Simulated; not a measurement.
# Charge state −1 of H_I in NaI (Fm-3m)

One charge state (−1) of a hydrogen on a lattice site in NaI (Fm-3m), run in a cell of 54 host atoms with 1 I taken out and 1 H put in.

Main program and level: unnamed code; plane-wave PAW DFT, PBEsol; relaxation and single points of a defect supercell at fixed charge in a uniform background.

**1. Starting point**

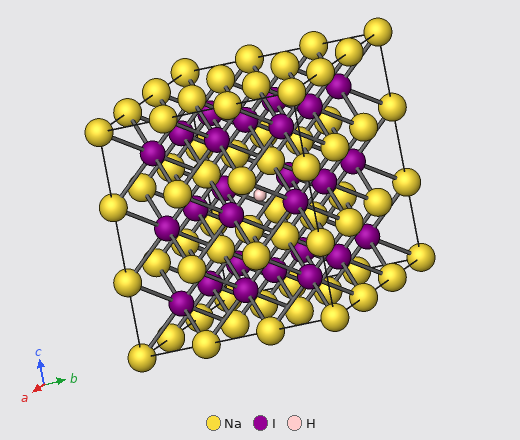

The cell as given, slightly off an axis (sodium yellow, iodine purple, hydrogen pink). Bonds to atoms that aren't drawn are left out. Some periodic images of atoms are drawn too.

The cell holds 54 atoms: 27 Na, 26 I and 1 H. Cell: a = 13.582 Å, b = 13.582 Å, c = 13.582 Å, α = 60.0°, β = 60.0°, γ = 60.0°. It derives from NaI (space group Fm-3m). Nearest the centre at fractional (0.500, 0.500, 0.500): H28 at 0.00 Å, Na51 at 3.20 Å, Na47 at 3.20 Å, Na35 at 3.20 Å, Na45 at 3.20 Å, Na29 at 3.20 Å, Na33 at 3.20 Å, I26 at 4.53 Å. The cell carries charge −1.

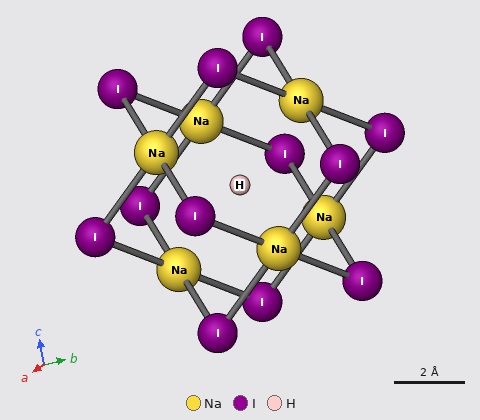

The atoms within 5 Å of the centre.

As a file:

```xyz
54
Lattice="0.0000 9.6039 9.6039 9.6039 0.0000 9.6039 9.6039 9.6039 0.0000" Properties=species:S:1:pos:R:3 pbc="T T T"
Na    0.0000    0.0000    0.0000
I     3.2013    3.2013    3.2013
Na    3.2013    3.2013    0.0000
I     6.4026    6.4026    3.2013
Na    6.4026    6.4026    0.0000
I     9.6039    9.6039    3.2013
Na    3.2013    0.0000    3.2013
I     6.4026    3.2013    6.4026
Na    6.4026    3.2013    3.2013
I     9.6039    6.4026    6.4026
Na    9.6039    6.4026    3.2013
I    12.8052    9.6039    6.4026
Na    6.4026    0.0000    6.4026
I     9.6039    3.2013    9.6039
Na    9.6039    3.2013    6.4026
I    12.8052    6.4026    9.6039
Na   12.8052    6.4026    6.4026
I    16.0065    9.6039    9.6039
Na    0.0000    3.2013    3.2013
I     3.2013    6.4026    6.4026
Na    3.2013    6.4026    3.2013
I     6.4026    9.6039    6.4026
Na    6.4026    9.6039    3.2013
I     9.6039   12.8052    6.4026
Na    3.2013    3.2013    6.4026
I     6.4026    6.4026    9.6039
Na    6.4026    6.4026    6.4026
H     9.6039    9.6039    9.6039
Na    9.6039    9.6039    6.4026
I    12.8052   12.8052    9.6039
Na    6.4026    3.2013    9.6039
I     9.6039    6.4026   12.8052
Na    9.6039    6.4026    9.6039
I    12.8052    9.6039   12.8052
Na   12.8052    9.6039    9.6039
I    16.0065   12.8052   12.8052
Na    0.0000    6.4026    6.4026
I     3.2013    9.6039    9.6039
Na    3.2013    9.6039    6.4026
I     6.4026   12.8052    9.6039
Na    6.4026   12.8052    6.4026
I     9.6039   16.0065    9.6039
Na    3.2013    6.4026    9.6039
I     6.4026    9.6039   12.8052
Na    6.4026    9.6039    9.6039
I     9.6039   12.8052   12.8052
Na    9.6039   12.8052    9.6039
I    12.8052   16.0065   12.8052
Na    6.4026    6.4026   12.8052
I     9.6039    9.6039   16.0065
Na    9.6039    9.6039   12.8052
I    12.8052   12.8052   16.0065
Na   12.8052   12.8052   12.8052
I    16.0065   16.0065   16.0065
```

Known beforehand: the electronic dielectric constant, 3.48, and the static one, 7.34, from a response run on this crystal (DFPT, PBEsol) at that run's own cell.

The cell's shortest repeat is 13.6 Å.

Spin is on, and the cell's moment is fixed at 1 μB.

**2. Relaxing the atoms, PBEsol**

Each atom starts 0.05 Å or so off its site in a random direction: a symmetric start keeps its symmetry, and would miss off-centre moves and Jahn–Teller distortions. Forces are taken at one point at (¼, ¼, ¼). The cell holds 1 electron more than the neutral one, with a uniform background that keeps it neutral on the whole. The electron count is odd, so at least one spin is unpaired; this run locks the moment at 1 μB.

Contents of qm1_M1.relax/input.yaml:

```yaml
crystal:
  lattice:
    - [0.0, 3.20130261, 3.20130261]
    - [3.20130261, 0.0, 3.20130261]
    - [3.20130261, 3.20130261, 0.0]
  atoms:
    - { symbol: Na, position: [0.0, 0.0, 0.0] }
    - { symbol: I, position: [0.5, 0.5, 0.5] }
  supercell: [3, 3, 3]
  defects: [{ substitution: { at: 27, symbol: H } }]
total_charge: -1
basis:
  ecutwfc: 420
  xc_grid: 2
hamiltonian:
  xc: pbesol
  pseudopotentials: { kind: paw, paw: { folder: soft_1 }, xc_functional: pbe }
kpoints:
  mp_grid: { grid: [1, 1, 1], shift: [0.25, 0.25, 0.25] }
magnetization:
  spin_polarized: true
  initial_magnetization: 1
  spin_locking: { lock_magnetization: hard }
scf:
  occupations: { method: fixed }
  max_iter: 100
output:
  forces: true
  charged_corrections: { epsilon: 3.48, static_epsilon: 7.34 }
relax:
  f_tol: 0.02
  max_steps: 80
  random_displacement: { amplitude: 0.05, seed: 5100 }
checkpoint:
  write: "../qm1_M1.relax.run"
  compress: false
  write_wavefunctions: true
  write_every: 100000
```

The run is started by

```
$ dft run input.yaml --threads 4 --pin off --max-ram 15073MiB --backend cpu --events-out ev --progress --plain --runs-dir out
```

Numbers of over 12 decimals in the logs are rounded to 6 here.

What it wrote:

```text
[... repeated set-up lines and file paths are left out, and long positions are rounded to six places ...]
Engine: dft, aarch64-unknown-linux-gnu
Pseudopotentials: kind: paw
Pseudopotential: Na, paw, valence charge 9, recommended cutoff 420 eV (normal), soft_1/Na.paw
Pseudopotential: I, paw, valence charge 17, recommended cutoff 420 eV (normal), soft_1/I.paw
Pseudopotential: H, paw, valence charge 1, recommended cutoff 420 eV (normal), soft_1/H.paw
Functional definition: PBEsol
  exchange = pbesol_x
  correlation = pbesol_c
Crystal: 54 atoms, lattice volume = 1771.634 Å³
Basis set: ecut = 420 eV, 34621 PW (Γ), exchange–correlation on 192×192×192 points (8 copies of the dense FFT grid, shifted against one another)
Bands: 413, of which v1, the nominal top of the filled ones, is band 344 counted from 1 (343 counted from 0)
Symmetry: 1 space group operations
k-points: 1
Non-local potential: Na, projectors of the file, l = 0: 3, l = 1: 2, l = 2: 1
Non-local potential: I, projectors of the file, l = 0: 2, l = 1: 2, l = 2: 2, l = 3: 1
Non-local potential: H, projectors of the file, l = 0: 2, l = 1: 1
PAW form: soft (Blöchl's): semilocal exchange-correlation on the pseudo side does not see the compensation charge
PAW frozen core: Na, regenerated for the run's functional, and the local potential with it (the file was generated under x = pbe(κ = 0.804, μ = 0.219515), c = pbe(β = 0.066725))
PAW frozen core: I, regenerated for the run's functional, and the local potential with it (the file was generated under x = pbe(κ = 0.804, μ = 0.219515), c = pbe(β = 0.066725))
PAW one-centre angular grid: Na, 110 points (default); XC on 64 Gauss nodes
PAW one-centre angular grid: I, 590 points (default); XC on 64 Gauss nodes
PAW one-centre angular grid: H, 110 points (default); XC on 64 Gauss nodes
Starting moments: Σ|m| = 1 μB on 54 of 54 sites
Initial wavefunctions: pseudopotential atomic-orbital guess
Functional: x = pbesol(κ = 0.804, μ = 0.123457), c = pbesol(β = 0.046)
SCF iter   1: F=—  HF=-233196.756704 eV  |F-HF|=—  |Δ(HF+E_count)|=         —  Δρ=3.07e-2 (↑2.93e-2 ↓3.07e-2)  dr2=7.17e1  dr2_m=2.28e-2  M=1.000 μB ∫|m|=1.006 μB  β_m=0.30  ethr=3.10e-3  ⟨swp⟩=5.0  Hψ=2230  notcnv=0  defer=126
preconditioner: auto → Resta (q_TF=auto, 2.330 Å⁻¹)  ε∞=3.8  [insulator: Δε(μ)=0.487 eV  Ē_g=6.669 eV  n_scr=338 (ndim 8)  ℏωp=11.1 eV  f_vac=0.014  ε∞_Penn≈3.8]
spin=Collinear: Resta preconditioning applied to the charge; magnetization (m = ρ↑ − ρ↓) channel mixes plain (no charge-response kernel on spin).
SCF iter   2: F=—  HF=-233176.824150 eV  |F-HF|=—  |Δ(HF+E_count)|=    1.99e1  Δρ=1.86e-2 (↑1.75e-2 ↓1.86e-2)  dr2=2.96e1  dr2_m=1.09e-2  M=1.000 μB ∫|m|=1.014 μB  β_m=0.54  ethr=3.10e-3  ⟨swp⟩=3.0  Hψ=1306  notcnv=0  defer=133
SCF iter   3: F=—  HF=-233163.988620 eV  |F-HF|=—  |Δ(HF+E_count)|=    1.28e1  Δρ=3.51e-3 (↑3.47e-3 ↓3.51e-3)  dr2=1.19e0  dr2_m=5.09e-4  M=1.000 μB ∫|m|=1.041 μB  β_m=0.77  ethr=3.10e-3  ⟨swp⟩=3.0  Hψ=1321  notcnv=0  defer=129
SCF iter   4: F=—  HF=-233163.611356 eV  |F-HF|=—  |Δ(HF+E_count)|=   3.77e-1  Δρ=7.65e-4 (↑7.64e-4 ↓7.65e-4)  dr2=8.75e-2  dr2_m=8.69e-5  M=1.000 μB ∫|m|=1.056 μB  β_m=0.88  ethr=1.73e-4  ⟨swp⟩=3.5  Hψ=1627  notcnv=0  defer=135
SCF iter   5: F=—  HF=-233163.598366 eV  |F-HF|=—  |Δ(HF+E_count)|=   1.30e-2  Δρ=3.83e-4 (↑3.76e-4 ↓3.83e-4)  dr2=1.05e-2  dr2_m=2.38e-6  M=1.000 μB ∫|m|=1.060 μB  β_m=0.87  ethr=1.27e-5  ⟨swp⟩=3.5  Hψ=1345  notcnv=0  defer=135
SCF iter   6: F=—  HF=-233163.598704 eV  |F-HF|=—  |Δ(HF+E_count)|=   3.38e-4  Δρ=8.13e-5 (↑7.93e-5 ↓8.13e-5)  dr2=6.14e-4  dr2_m=4.34e-7  M=1.000 μB ∫|m|=1.061 μB  β_m=0.93  ethr=1.53e-6  ⟨swp⟩=2.5  Hψ=1394  notcnv=0  defer=135
SCF iter   7: F=—  HF=-233163.598016 eV  |F-HF|=—  |Δ(HF+E_count)|=   6.88e-4  Δρ=2.65e-5 (↑2.65e-5 ↓2.62e-5)  dr2=5.47e-5  dr2_m=3.20e-8  M=1.000 μB ∫|m|=1.061 μB  β_m=0.96  ethr=8.94e-8  ⟨swp⟩=2.0  Hψ=1193  notcnv=0  defer=135
SCF iter   8: F=-233163.598081 eV  HF=-233163.598079 eV  |F-HF|=2.39e-6  |Δ(HF+E_count)|=   6.32e-5  Δρ=6.68e-6 (↑6.68e-6 ↓6.64e-6)  dr2=2.95e-6  dr2_m=1.64e-9  M=1.000 μB ∫|m|=1.061 μB  ethr=1.46e-9  ⟨swp⟩=4.5  Hψ=2366  notcnv=0
SCF 1 converged in 8 iterations: F = -233163.598081 eV  dr2 = 2.95e-6
  greatest PAW one-centre occupation: 0.999 electrons in one spin orbital (limit 2), on the Na atom at site 44 (counted from 0), in its partial waves of l = 0
relax step   1: F+E_penalty+E_count = -233163.59808137 eV  Δ(F+E_penalty+E_count) = +0.000e0 eV  max|allowed force component| = 2.927e-1 eV/Å  Δτ_max = 0.0000 Å  (8 SCF iters, dr2 threshold 1.00e-5 eV, accepted)
[... the SCF cycles and remarks between the steps are left out from here to the last step ...]
relax step   2: F+E_penalty+E_count = -233163.83733484 eV  Δ(F+E_penalty+E_count) = -2.393e-1 eV  max|allowed force component| = 1.737e-1 eV/Å  Δτ_max = 0.1610 Å  (6 SCF iters, dr2 threshold 5.36e-6 eV, accepted)
relax step   3: F+E_penalty+E_count = -233163.95791243 eV  Δ(F+E_penalty+E_count) = -1.206e-1 eV  max|allowed force component| = 4.375e-2 eV/Å  Δτ_max = 0.1950 Å  (7 SCF iters, dr2 threshold 1.89e-6 eV, accepted)
relax step   4: F+E_penalty+E_count = -233163.96426333 eV  Δ(F+E_penalty+E_count) = -6.351e-3 eV  max|allowed force component| = 3.073e-2 eV/Å  Δτ_max = 0.0332 Å  (7 SCF iters, accepted)
relax step   5: F+E_penalty+E_count = -233163.96976196 eV  Δ(F+E_penalty+E_count) = -5.499e-3 eV  max|allowed force component| = 5.290e-2 eV/Å  Δτ_max = 0.0671 Å  (6 SCF iters, accepted)
relax step   6: F+E_penalty+E_count = -233163.97764094 eV  Δ(F+E_penalty+E_count) = -7.879e-3 eV  max|allowed force component| = 5.926e-2 eV/Å  Δτ_max = 0.0598 Å  (5 SCF iters, dr2 threshold 1.38e-6 eV, accepted)
relax step   7: F+E_penalty+E_count = -233164.00239700 eV  Δ(F+E_penalty+E_count) = -2.476e-2 eV  max|allowed force component| = 6.879e-2 eV/Å  Δτ_max = 0.1952 Å  (6 SCF iters, dr2 threshold 3.51e-6 eV, accepted)
relax step   8: F+E_penalty+E_count = -233164.01013640 eV  Δ(F+E_penalty+E_count) = -7.739e-3 eV  max|allowed force component| = 1.109e-1 eV/Å  Δτ_max = 0.1951 Å  (6 SCF iters, dr2 threshold 4.73e-6 eV, accepted)
relax step   9: F+E_penalty+E_count = -233164.02367603 eV  Δ(F+E_penalty+E_count) = -1.354e-2 eV  max|allowed force component| = 5.959e-2 eV/Å  Δτ_max = 0.0817 Å  (5 SCF iters, dr2 threshold 1.23e-5 eV, accepted)
relax step  10: F+E_penalty+E_count = -233164.04919624 eV  Δ(F+E_penalty+E_count) = -2.552e-2 eV  max|allowed force component| = 4.350e-2 eV/Å  Δτ_max = 0.2000 Å  (7 SCF iters, dr2 threshold 1.02e-6 eV, accepted)
relax step  11: F+E_penalty+E_count = -233164.04685247 eV  Δ(F+E_penalty+E_count) = +2.344e-3 eV  max|allowed force component| = 1.284e-1 eV/Å  Δτ_max = 0.1999 Å  (7 SCF iters, dr2 threshold 5.46e-7 eV, rejected (line search))
relax step  12: F+E_penalty+E_count = -233164.05370074 eV  Δ(F+E_penalty+E_count) = -4.505e-3 eV  max|allowed force component| = 2.949e-2 eV/Å  Δτ_max = 0.0999 Å  (7 SCF iters, accepted)
relax step  13: F+E_penalty+E_count = -233164.05574181 eV  Δ(F+E_penalty+E_count) = -2.041e-3 eV  max|allowed force component| = 7.310e-3 eV/Å  Δτ_max = 0.0541 Å  (6 SCF iters, accepted)
SCF iter   1: F=—  HF=-233164.061849 eV  |F-HF|=—  |Δ(HF+E_count)|=         —  Δρ=4.61e-4 (↑4.20e-4 ↓4.61e-4)  dr2=1.03e-2  dr2_m=1.21e-5  M=1.000 μB ∫|m|=1.062 μB  β_m=0.30  ethr=1.41e-5  ⟨swp⟩=6.5  Hψ=1635  notcnv=0  defer=135
SCF iter   2: F=—  HF=-233164.059696 eV  |F-HF|=—  |Δ(HF+E_count)|=   2.15e-3  Δρ=3.30e-4 (↑3.01e-4 ↓3.30e-4)  dr2=5.26e-3  dr2_m=5.66e-6  M=1.000 μB ∫|m|=1.062 μB  β_m=0.65  ethr=1.51e-6  ⟨swp⟩=2.0  Hψ=1293  notcnv=0  defer=135
SCF iter   3: F=—  HF=-233164.057452 eV  |F-HF|=—  |Δ(HF+E_count)|=   2.24e-3  Δρ=1.97e-5 (↑1.97e-5 ↓1.97e-5)  dr2=4.45e-5  dr2_m=1.27e-7  M=1.000 μB ∫|m|=1.062 μB  β_m=0.72  ethr=7.66e-7  ⟨swp⟩=3.0  Hψ=1585  notcnv=0  defer=135
SCF iter   4: F=—  HF=-233164.056015 eV  |F-HF|=—  |Δ(HF+E_count)|=   1.44e-3  Δρ=7.83e-6 (↑7.35e-6 ↓7.83e-6)  dr2=5.08e-6  dr2_m=1.24e-8  M=1.000 μB ∫|m|=1.062 μB  β_m=0.86  ethr=6.48e-9  ⟨swp⟩=2.5  Hψ=1392  notcnv=0  defer=135
SCF iter   5: F=—  HF=-233164.056016 eV  |F-HF|=—  |Δ(HF+E_count)|=   1.04e-6  Δρ=1.94e-6 (↑1.94e-6 ↓1.87e-6)  dr2=3.43e-7  dr2_m=5.63e-10  M=1.000 μB ∫|m|=1.062 μB  β_m=0.89  ethr=7.40e-10  ⟨swp⟩=2.5  Hψ=1392  notcnv=0  defer=135
SCF iter   6: F=-233164.056016 eV  HF=-233164.056016 eV  |F-HF|=1.99e-8  |Δ(HF+E_count)|=   1.23e-7  Δρ=6.22e-7 (↑6.22e-7 ↓6.14e-7)  dr2=3.21e-8  dr2_m=3.11e-11  M=1.000 μB ∫|m|=1.062 μB  ethr=1.46e-11  ⟨swp⟩=4.0  Hψ=2581  notcnv=0
SCF 14 converged in 6 iterations: F = -233164.056016 eV  dr2 = 3.21e-8
relax step  14: F+E_penalty+E_count = -233164.05601610 eV  Δ(F+E_penalty+E_count) = -2.743e-4 eV  max|allowed force component| = 6.109e-3 eV/Å  Δτ_max = 0.0386 Å  (6 SCF iters, accepted)
NSCF: frozen V_eff on 1 k-points
the band table was solved once a step of the walk had ended and its energy, with any forces and stress, was formed, with the checks that follow a solve (3753 applications of the Hamiltonian). They found nothing against the state; [...]
SCF converged after 6 iterations
Stability checked in part: among states of this total moment the steps that led to this state did not find it unstable. No probe was made; neither looks for a lower state of another moment (fixed_total_moment; see scf.lower_state_search)
Magnetization: 1.0000 μB (344.0000 up, 343.0000 down)
Absolute magnetization: 1.0471 μB (∫|ρ↑−ρ↓|, with the PAW one-centre terms)
Spin contamination: 0.0004 ħ² per cell (⟨S²⟩ above its minimum at these occupations)
Per-site moments (μB) at R_I (Å): [(0.00831551, 1.317252), (0.00358829, 1.317594), (0.0077215, 1.309577), [... 51 left out ...]
Free energy (F): -233164.056016 eV
Harris-Foulkes:  -233164.056016 eV  (|F-HF|=1.99e-8)
Internal energy: -233164.056016 eV  (E = F + TS)
E sigma→0 (E₀):  -233164.056016 eV
Fermi energy:    6.849046 (↑ 6.849046, ↓ 3.410039) eV
--- Per-component energies (eV) ---
  E_band       = -16130.769416
  E_kinetic    = 7236.796975
  E_local      = -97674.085567  (includes V_loc(G=0)·N_el)
  E_nonlocal   = 10616.347155
  E_hartree    = 39561.598391
  E_xc         = -3789.298291
  E_vxc        = -4180.524451  (∫ρ·V_xc dr)
  E_paw        = -129988.089044  (= ΣΔE_a)
  E_vpaw       = -11252.435675  (= ΣTr[D̂ρ^β])
  E_aug_tail   = -0.064299  (compensation charges beyond the density's cutoff)
  E_ewald      = -59139.453602
  E_core_change = 12.192265  (= ΣΔE_core)
  E_smearing   = -0.000000  (= −TS)
  E_closure    = 0.000000  (closes the sum)
  E_deformation_potential = -10.264773  (in the stress; not in F)
  Σ components = -233164.056016   (vs F -233164.056016, Δ=0.00e0)
--- Forces (eV/Å), atoms counted from 1 ---
  atom   1  Na     0.00035667    -0.00142283    -0.00032655
  atom   2  I     -0.00080230    -0.00003136    -0.00007614
  [... 9 atoms left out ...]
  atom  12  I      0.00023920    -0.00035206    -0.00045142
  [... 15 atoms left out ...]
  atom  28  H     -0.00072265     0.00529126     0.00100750
  atom  29  Na     0.00088096     0.00015811     0.00131958
  atom  30  I      0.00001429    -0.00038526     0.00020364
  [... 1 atom left out ...]
  atom  32  I      0.00034121     0.00036254     0.00048506
  atom  33  Na    -0.00060966    -0.00610668    -0.00179119
  [... 1 atom left out ...]
  atom  35  Na    -0.00000439    -0.00062292    -0.00112368
  [... 9 atoms left out ...]
  atom  45  Na     0.00031666     0.00073656     0.00054072
  [... 1 atom left out ...]
  atom  47  Na     0.00085317    -0.00530639     0.00084278
  [... 3 atoms left out ...]
  atom  51  Na    -0.00071710     0.00009736    -0.00022984
  [... 3 atoms left out ...]
  max |Σ_I F_I| component: 1.03e-4 eV/Å
--- Charged-cell corrections in eV (Makov–Payne, q = -1.000 e, ε = 7.340) ---
  F (periodic)     = -233164.056016  (uncorrected; the corrections below are reported, never added to it)
  E_corr1          = +0.234139  (monopole, q²α_M/2εL)
  F Makov-Payne    = -233163.821877  (F + E_corr1; no measured alignment; for a localised charge, not one spread in a band: unchecked)
  no potential alignment in this run, which stands beside a crystal: run the host's input off dft write-host-input, and read the two finished runs by dft place-levels (neither reads a slab, a wire or a sheet, whose cell leaves a vacuum)
--- Band table (eV) ---
  k-point 0 ↑: bands = ["-47.2677", "-47.2589", "-47.2587", "-47.1560", [... 405 left out ...] "10.8738", "10.9113", "10.9147", "10.9514"]
  k-point 0 ↓: bands = ["-47.2645", "-47.2553", "-47.2551", "-47.1539", [... 405 left out ...] "10.9181", "10.9545", "10.9552", "10.9881"]
--- Relaxed structure (14 steps of the walk, 13 accepted, 0 SCFs on fresh bases) ---
  F+E_penalty+E_count = -233164.05601610 eV   max|allowed force component| = 6.109e-3 eV/Å
  atoms:
    - { symbol: Na, position: [0.004888, -0.014789, 0.004654] }
    - { symbol: I, position: [0.165205, 0.169992, 0.164965] }
    [... 9 atoms left out ...]
    - { symbol: I, position: [0.170325, 0.501120, 0.827682] }
    [... 15 atoms left out ...]
    - { symbol: H, position: [0.476871, 0.570465, 0.476610] }
    - { symbol: Na, position: [0.327482, 0.327362, 0.671936] }
    - { symbol: I, position: [0.500621, 0.501084, 0.827419] }
    [... 1 atom left out ...]
    - { symbol: I, position: [0.498689, 0.838184, 0.163948] }
    - { symbol: Na, position: [0.360973, 0.646211, 0.360594] }
    [... 1 atom left out ...]
    - { symbol: Na, position: [0.360335, 0.647464, 0.632434] }
    [... 9 atoms left out ...]
    - { symbol: Na, position: [0.672145, 0.327487, 0.327262] }
    [... 1 atom left out ...]
    - { symbol: Na, position: [0.673041, 0.327065, 0.672688] }
    [... 3 atoms left out ...]
    - { symbol: Na, position: [0.632737, 0.647519, 0.359976] }
    [... 3 atoms left out ...]
```

The job ended after 14 min (4 threads of Arm Neoverse V1, shared host; peak memory 7.1 GiB).

Relaxation path:

| step | energy less that of the first step (eV) | largest force component (eV/Å) |
| --- | --- | --- |
| 1 | 0.0000 | 0.2927 |
| 2 | -0.2393 | 0.1737 |
| 3 | -0.3598 | 0.0438 |
| 4 | -0.3662 | 0.0307 |
| 5 | -0.3717 | 0.0529 |
| 6 | -0.3796 | 0.0593 |
| 7 | -0.4043 | 0.0688 |
| 8 | -0.4121 | 0.1109 |
| 9 | -0.4256 | 0.0596 |
| 10 | -0.4511 | 0.0435 |
| 11 | -0.4488 | 0.1284 |
| 12 | -0.4556 | 0.0295 |
| 13 | -0.4577 | 0.0073 |
| 14 | -0.4579 | 0.0061 |

Relaxation step 11 was tried and not accepted.

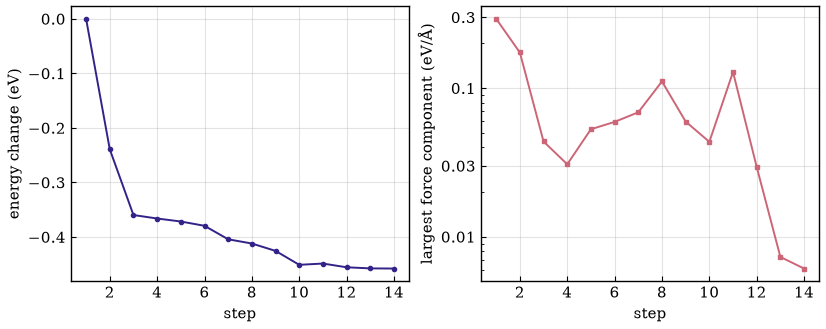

Energy and largest force along the relaxation.

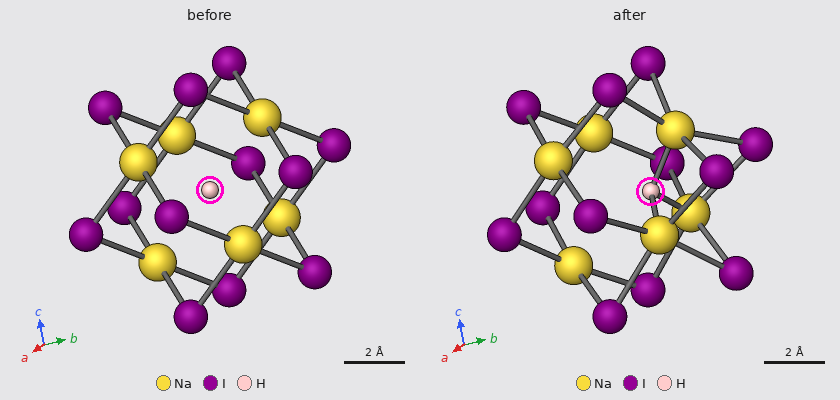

Before and after: the atoms that start within 5 Å of the centre. H28, which moves most, is ringed if it is among them.

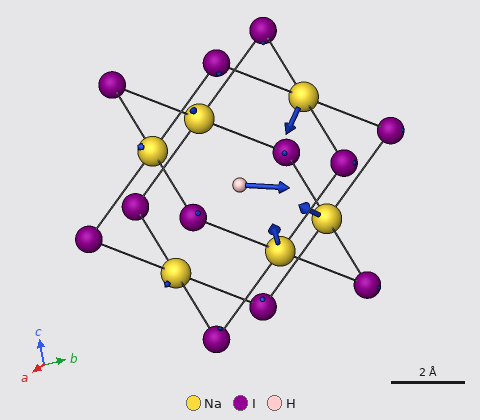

Displacements in the relaxation from the typed sites near the centre, exaggerated, the mean shift taken out; the longest in the cell stands for 0.78 Å.

The atoms that moved most (Å, from the sites as typed, ahead of the random displacement, the mean shift of all atoms taken out):

| atom | dx | dy | dz | length |
| --- | --- | --- | --- | --- |
| H28 | 0.452 | -0.441 | 0.451 | 0.776 |
| Na33 | 0.065 | 0.533 | 0.066 | 0.541 |
| Na35 | -0.514 | -0.064 | 0.072 | 0.523 |
| Na51 | 0.072 | -0.064 | -0.513 | 0.522 |
| Na1 | -0.098 | 0.097 | -0.098 | 0.169 |
| Na47 | -0.003 | 0.125 | -0.002 | 0.125 |
| Na29 | -0.007 | 0.000 | -0.117 | 0.117 |
| Na45 | -0.115 | 0.000 | -0.007 | 0.115 |

The largest force component ends at 0.0061 eV/Å, within the tolerance of 0.02 eV/Å. The energy fell by 0.46 eV, counted from the randomly displaced start.

Neighbours of H28 at the end:

| atom | distance (Å) |
| --- | --- |
| Na33 | 2.293 |
| Na35 | 2.299 |
| Na51 | 2.300 |
| Na45 | 3.821 |
| Na47 | 3.821 |
| Na29 | 3.823 |
| I34 | 3.957 |
| I16 | 3.964 |
| I32 | 3.965 |

(Part 1 of 2 ends here.)

[Logs are printed without paths, hosts, clocks, repeated set-up lines and the standing remarks that a program may print on its own settings, such as how far it seeks lower states.]

[Hosts, paths, dates, database ids (printed as entryN), source tags and the programs' standing remarks are cut or masked in the printed files.]

[A defect's name tells the site on which it was built; relaxed atoms can leave that site.]

[For some hosts the program warned that the k-mesh of the response run may be too coarse for force constants and the static dielectric constant; such warnings are not shown here.]
